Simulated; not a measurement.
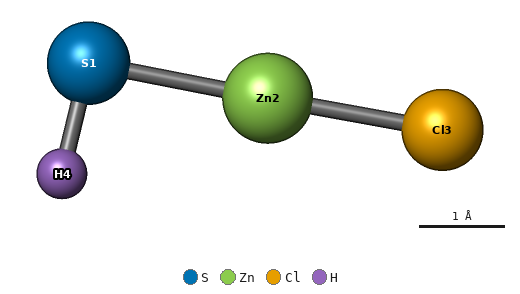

*The input geometry (ball-and-stick view, seen on its broad side; atoms are numbered from 1 in the order of the input). Sticks mark near contacts.*

## Run report: ZnHSCl, single-point calculation

ZnHSCl, computed with RKS PBE0-DH/aug-pcseg-2.

The geometry comes from this level: PBE0-D4/def2-TZVP. Figures and captions count atoms from 1; the log counts them from 0 in places.

### Log
```
Functional definition: PBE0-DH
  name "PBE0-DH"
  cite "Brémond & Adamo, J. Chem. Phys. 135, 024106 (2011) doi:10.1063/1.3604569"
  cite "Perdew, Burke & Ernzerhof, Phys. Rev. Lett. 77, 3865 (1996) doi:10.1103/PhysRevLett.77.3865"
  parameter a = 1/2
  parameter c = 1/8
  exchange = (1 - a)*pbe_x + a*exact_x
  correlation = (1 - c)*pbe_c + c*(mp2_os + mp2_ss)
1449 factors; integrals over basis functions are off by at most 5.5e-4 eV
mean field evaluation 1: about -71775.4654 eV, gradient 3.0e1 eV
mean field evaluation 2: about -71775.5869 eV, gradient 3.0e1 eV
mean field evaluation 4: about -71777.2914 eV, gradient 4.6e0 eV
mean field evaluation 8: about -71777.3271 eV, gradient 9.7e-2 eV
mean field evaluation 16: about -71777.3271 eV, gradient 1.1e-5 eV
mean field -71777.32714650 eV, -2637.7681202140 hartree, gradient 2.1e-6 eV, S^2 0.000000; 0 other end points of the search recorded, 0 dependent functions left out
15 core orbitals not correlated: weight in the atoms' cores, before any rotation towards them, 1.000 or more for the frozen orbitals, at most 0.000 for the correlated occupied ones
reference -71777.32717542 eV, -2637.7681212767 hartree; 17, 17 occupied and 172, 172 virtual orbitals, 1449 factors
second order -34.61277168 eV of doubles, -0.00000000 eV of singles
the calculation of the forces begins
Total energy: -71781.65377188 eV, -2637.9271207640 hartree
Atom 0 at    -0.520342     1.236021    -0.882898 Å, force     0.102662    -0.027864     0.149120 eV/Å
Atom 1 at    -0.030697    -0.669042    -0.008570 Å, force     0.009466    -0.051579     0.018299 eV/Å
Atom 2 at     0.430132    -2.537068     0.821261 Å, force    -0.035954     0.142727    -0.064484 eV/Å
Atom 3 at     0.176408     1.909689     0.049907 Å, force    -0.076174    -0.063284    -0.102935 eV/Å
Dipole moment:     0.030322     0.242295     0.020985 e Å
```

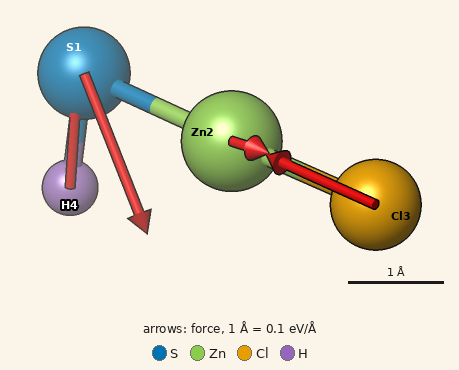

*Forces on the atoms as red arrows (ball-and-stick view, seen at a tilt; atoms are numbered from 1 in the order of the input).*

The largest act on S1 (0.18 eV/Å); Cl3 (0.16 eV/Å); H4 (0.14 eV/Å); Zn2 (0.06 eV/Å). The geometry is not a stationary point of this energy.

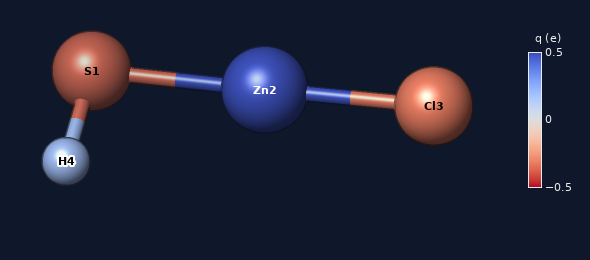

*Mulliken charges, as the colour of each atom (ball-and-stick view, seen at a tilt; atoms are numbered from 1 in the order of the input).*

By element: S −0.33, Zn +0.47, Cl −0.31 and H +0.17 e.

This output came from the following input.

### Input file
```yaml
crystal:
  periodic: [false, false, false]
  atoms:
    - {symbol: S, position_ang: [-0.520342, 1.236021, -0.882898]}
    - {symbol: Zn, position_ang: [-0.030697, -0.669042, -0.008570]}
    - {symbol: Cl, position_ang: [0.430132, -2.537068, 0.821261]}
    - {symbol: H, position_ang: [0.176408, 1.909689, 0.049907]}
basis:
  gaussian: {orbitals: aug-pcseg-2}
hamiltonian: {xc: {name: PBE0-DH}}
output: {forces: true}
```

Launched with:
```bash
dft run in.yaml --threads 4 --pin off --events-out ev --progress --plain --max-ram 10444MiB
```

### Summary

```csv
quantity,value
outcome,converged
total energy,−71781.6538 eV
mean-field energy,−71777.3272 eV
SCF solution under orbital rotations,stable
largest force (length of the vector),0.183 eV/Å
dipole moment,1.18 D
hardware,"4 threads of Arm Neoverse V2, 23 GiB of memory available, shared host"
wall time,9 s (CPU time 34 s)
peak memory,0.72 GiB
```
